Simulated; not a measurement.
# The complex V_C-V_C in C (Fd-3m) at charge 0, part 2 of 2

Aim: the structure, spin and electronic states of V_C-V_C in C (Fd-3m) with charge 0. The model is a cell of 128 host atoms with 2 C taken out.

Plane-wave PAW DFT, PBEsol; relaxation and single points of a defect supercell.

So far: Set-up; Relaxation, PBEsol.

### Step 3. Levels and charges at this geometry

Level of this step: plane-wave PAW DFT, PBEsol; single point of a neutral defect supercell on the structure relaxed with PBEsol; PAW set soft_1.

Defect states can disperse in a cell of this size, so the energy is taken again at a 2×2×2 shifted mesh, on the relaxed structure. This run also reports how far each state near the gap is spread.

The sampling is now a 2×2×2 shifted mesh.

q0.point/input.yaml reads:

```yaml
crystal:
  checkpoint: "../q0.relax.run"
  host: checkpoint
basis:
  ecutwfc: 420
  xc_grid: 2
hamiltonian:
  xc: pbesol
  pseudopotentials: { kind: paw, paw: { folder: soft_1 }, xc_functional: pbe }
kpoints:
  mp_grid: { grid: [2, 2, 2], shift: [0.5, 0.5, 0.5] }
scf:
  occupations: { method: fermi_dirac, width: 0.01 }
  max_iter: 60
output:
  forces: true
  eigenvalues: true
  charged_corrections:
    epsilon: 5.87
    static_epsilon: 5.87
    defect_position: [0.40625, 0.53125, 0.53125]
  eigenstates: { localisation: true }
  populations: true
  band_densities: [{ bands: [v1, v1] }, { bands: [c1, c1] }]
  write_density: true
  write_potential: true
  volumetric_format: npy
checkpoint:
  read: "../q0.relax.run"
  write: "../q0.point.run"
  compress: false
  write_wavefunctions: false
  write_every: 100000
```

Command:

```sh
> dft run input.yaml --threads 4 --pin off --max-ram 15073MiB --backend cpu --events-out ev --progress --plain --runs-dir out
```

Numbers of over 12 decimals in the logs are rounded to 6 here.

What it wrote:

```text
[...]
crystal.checkpoint: the structure is that of <dir>, a `relax` run, at its step 8: its result, under pbesol at a charge of 0 e; 126 atoms read, 0 with a starting moment; crystal.structure_sha256 for this input is
[...]
Crystal: 126 atoms, lattice volume = 718.100 Å³
Basis set: ecut = 420 eV, 14163 PW (Γ), exchange–correlation on 144×144×144 points (8 copies of the dense FFT grid, shifted against one another)
Bands: 378, of which v1, the nominal top of the filled ones, is band 252 counted from 1 (251 counted from 0)
Symmetry: 1 space group operations
[...]
k-points: 4 of 8 (time reversal used)
[...]
Stability of the state it starts from, as read at its close in the unpolarized treatment: not read negative (Ritz values of 1 − χ₀K, real part plus size of imaginary part, from 1.2 to 1.6, by its mixing steps under no symmetry)
[...]
iter 1 solved again at ethr=1.14e-4 eV; its pass at ethr=3.10e-3 eV (dr2=5.76e-1 eV) is discarded
[...]
SCF iter   9: F=-31070.779450 eV  HF=-31070.779451 eV  |F-HF|=7.42e-8  |Δ(HF+E_count)|=   1.03e-7  Δρ=1.94e-6  dr2=8.73e-8  ethr=1.98e-11  ⟨swp⟩=15.8  Hψ=11622  notcnv=0
SCF 1 converged in 9 iterations: F = -31070.779450 eV  dr2 = 8.73e-8
[...]
SCF converged after 9 iterations
Free energy (F): -31070.779450 eV
[...]
Internal energy: -31070.772662 eV  (E = F + TS)
E sigma→0 (E₀):  -31070.776056 eV
Entropy (-TS):   -0.006789 eV (-0.054 meV/atom)
Fermi energy:    14.388518 eV
[...]
--- Forces (eV/Å), atoms counted from 1 ---
  atom   1  C      0.02936818     0.02810052     0.05079377
  atom   2  C     -0.03458657    -0.01940380    -0.04299420
  [... 43 atoms left out ...]
  atom  46  C     -0.03575093     0.00986847    -0.03693117
  [... 1 atom left out ...]
  atom  48  C      0.16545489     0.13911472    -0.08234917
  [... 4 atoms left out ...]
  atom  53  C      0.21828694     0.34820700    -0.30121890
  atom  54  C     -0.59698385    -0.13099076    -0.32205670
  [... 4 atoms left out ...]
  atom  59  C      0.14162355    -0.07551065     0.17690857
  atom  60  C     -0.08174303    -0.00229101     0.19770597
  [... 16 atoms left out ...]
  atom  77  C      0.08595497    -0.00249547    -0.18763007
  [... 5 atoms left out ...]
  atom  83  C      0.60384860     0.13166654     0.32875458
  atom  84  C     -0.22142318    -0.35387042     0.30533256
  [... 4 atoms left out ...]
  atom  89  C     -0.16670998    -0.13547499     0.08264387
  [... 37 atoms left out ...]
  max |Σ_I F_I| component: 1.75e-5 eV/Å
--- Band table (eV) ---
[...]
[... further k-points left out ...]
--- Löwdin populations: 126 sites ---
  site symbol       q [e]
     0      C      3.9866
     1      C      3.9865
  [... 43 atoms left out ...]
    45      C      3.9747
  [... 1 atom left out ...]
    47      C      3.9744
  [... 4 atoms left out ...]
    52      C      4.0422
    53      C      4.0373
  [... 4 atoms left out ...]
    58      C      3.9749
    59      C      4.0171
  [... 16 atoms left out ...]
    76      C      4.0170
  [... 5 atoms left out ...]
    82      C      4.0374
    83      C      4.0422
  [... 4 atoms left out ...]
    88      C      3.9744
  [... 37 atoms left out ...]
  spilling = 0.003498 (of n_electrons = 504.000000)
--- Band densities, each state counted as filled ---
  window                                       electrons  max residual (eV)  cut levels
  bands: [v1, v1]                               2.000000             3.2e-9           0
  bands: [c1, c1]                               2.000000             1.8e-4           0
```

Run time: 1.9 min. Hardware: 4 threads of Arm Neoverse V2, shared host; peak memory 4.9 GiB; 6.8 min of CPU time.

Under PBEsol at a 2×2×2 shifted mesh the largest force component on this structure is 0.60 eV/Å, so it isn't at rest in these settings.

States next to the filling edge at the first k-point, on the run's own zero (eigenstates.tsv). The participation number counts the atoms that a state is spread over, of 126; bands count from 0.

```
spin  band  energy (eV)  occupation  participation  largest share on  share
both   246       11.870        2.00           88.9               C60   0.03
both   247       12.162        2.00           81.6               C84   0.04
both   248       12.359        2.00           35.1               C77   0.08
both   249       12.681        2.00          111.1               C83   0.01
both   250       12.889        2.00          122.3               C84   0.02
both   251       14.298        2.00           10.7               C53   0.19
both   252       14.549        0.00           12.2               C60   0.16
both   253       15.029        0.00           10.3               C53   0.20
both   254       15.398        0.00           10.6               C77   0.16
both   255       17.801        0.00          108.4               C13   0.01
both   256       17.822        0.00          113.9               C43   0.01
```

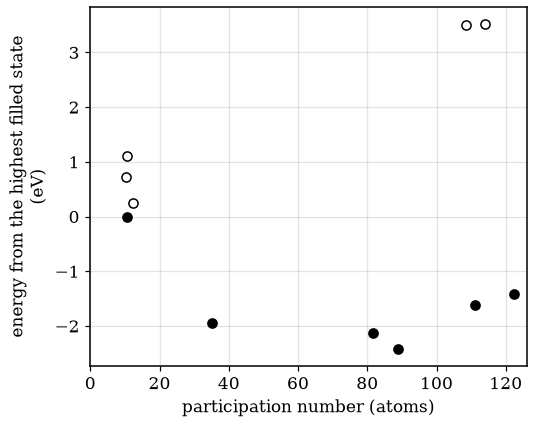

States next to the filling edge at the first k-point: energy against spread. Filled marks are occupied, open marks empty.

Valence electrons by atom (Löwdin), nearest atoms first, with the excess over far atoms of the same element, which can also hold differences between inequivalent host sites (the log counts sites from 0):

```
atom  distance from the centre (Å)  electrons  excess
 C60                          1.99      4.017   0.031
 C77                          2.00      4.017   0.031
 C53                          2.02      4.042   0.056
 C54                          2.03      4.037   0.051
 C83                          2.03      4.037   0.051
 C84                          2.03      4.042   0.056
 C89                          2.57      3.974  -0.012
 C48                          2.57      3.974  -0.012
```

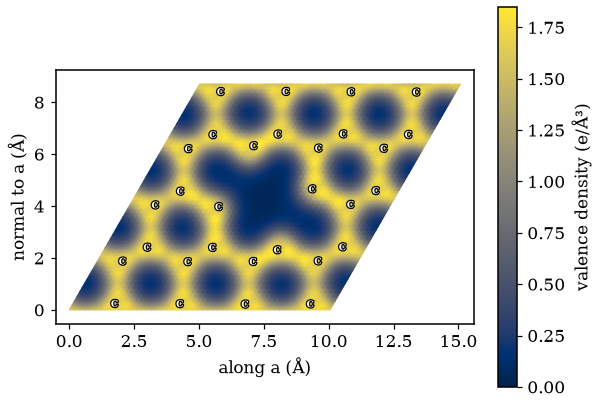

Valence density in the ac plane at fractional y = 0.531, through the centre, with atoms of C within 0.45 Å of it. It is the smooth field of the valence electrons, not physical close to the nuclei.

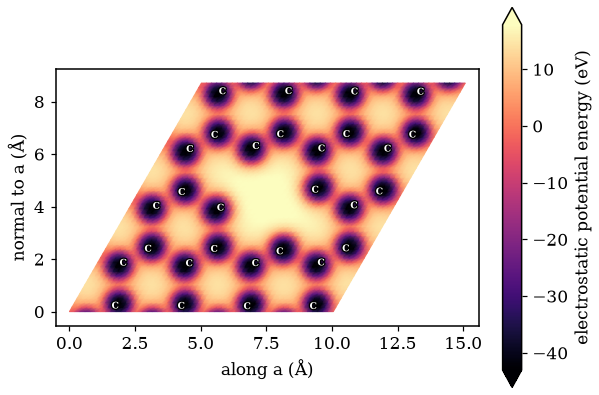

Electrostatic potential energy in the ac plane at fractional y = 0.531, through the centre, with atoms of C within 0.45 Å of it. With pseudopotentials it is smooth inside the atoms' cores, unlike the true potential.

### Step 4. What came out

- charge: 0
- total moment: none, the run has no spin polarisation
- energy over the lowest state of this charge, uncorrected: 0.14 eV
- energy gained in the first finished relaxation of this state as set up: 7.58 eV, from the randomly displaced start
- largest displacement from the ideal sites: 0.11 Å
- atoms nearest to the centre: C 1.99, C 2.00, C 2.02, C 2.03, C 2.03, C 2.03 Å
- states at the filling edge: filled in part

In words: At charge 0 the cell relaxes by 7.58 eV from its start (a figure that depends in part on that start) in its first finished relaxation; after the last one (PBEsol) atoms stand up to 0.11 Å from the ideal sites. place-levels (PBEsol) holds charge 0 at 2 μB (lowest) and 0 μB (0.14 eV over the lowest), and puts (+1/0) at 0.68 eV and (0/−1) at 1.83 eV above the valence top, with a gap of 4.02 eV. Another run of this charge, with another spin or start, lies 0.14 eV lower under PBEsol at a 2×2×2 shifted mesh, a margin that sampling or further relaxation can turn. The energy fell by 7.578 eV from the randomly displaced start; against the sites as typed, C83 ends farthest off, by 0.11 Å, once the mean shift is taken out. Under PBEsol at a 2×2×2 shifted mesh, some levels at the filling edge are filled in part, under a smearing of 0.01 eV. What this leaves open: PBEsol makes the gap too small and tends to spread out bound carriers; force components of up to 0.60 eV/Å remain in a run at the final settings.

[Logs are printed without paths, hosts, clocks, repeated set-up lines and the standing remarks that a program may print on its own settings, such as how far it seeks lower states.]

[Hosts, paths, dates, database ids (printed as entryN), source tags and the programs' standing remarks are cut or masked in the printed files.]

[A defect's name tells the site on which it was built; relaxed atoms can leave that site.]

[For some hosts the program warned that the k-mesh of the response run may be too coarse for force constants and the static dielectric constant; such warnings are not shown here.]
